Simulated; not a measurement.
# Magnetic order in a calculation of GaFe₃N

GaFe₃N, cubic, space group Pm3̄m (No. 221). Collinear spins, PBEsol. Red arrows stand for moments up, blue ones for moments down; the arrows' direction in space is only a way to draw them. Other atoms are drawn small. Thin lines mark a cell that repeats in the calculation.

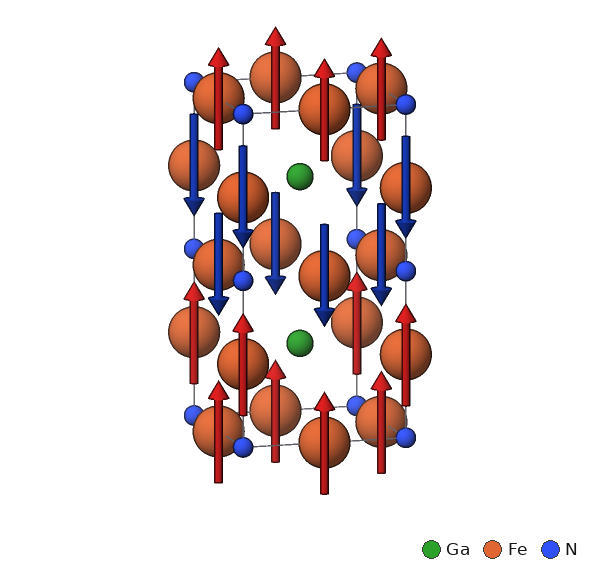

The Fe atoms carry 0.91 to 0.96 μB each, as the program attributes them to the atoms. Counted once each, as many moments point up as down, so the order is antiferromagnetic; the picture shows some atoms more than once. One run doesn't tell whether another order has a lower energy.

Cost of the run (SCF, PBEsol, spin-polarised, GaFe3N, 10 atoms, k-mesh 10×10×5, cutoff 420 eV): 43 s of wall time on 4 threads of Arm Neoverse V2, shared host.
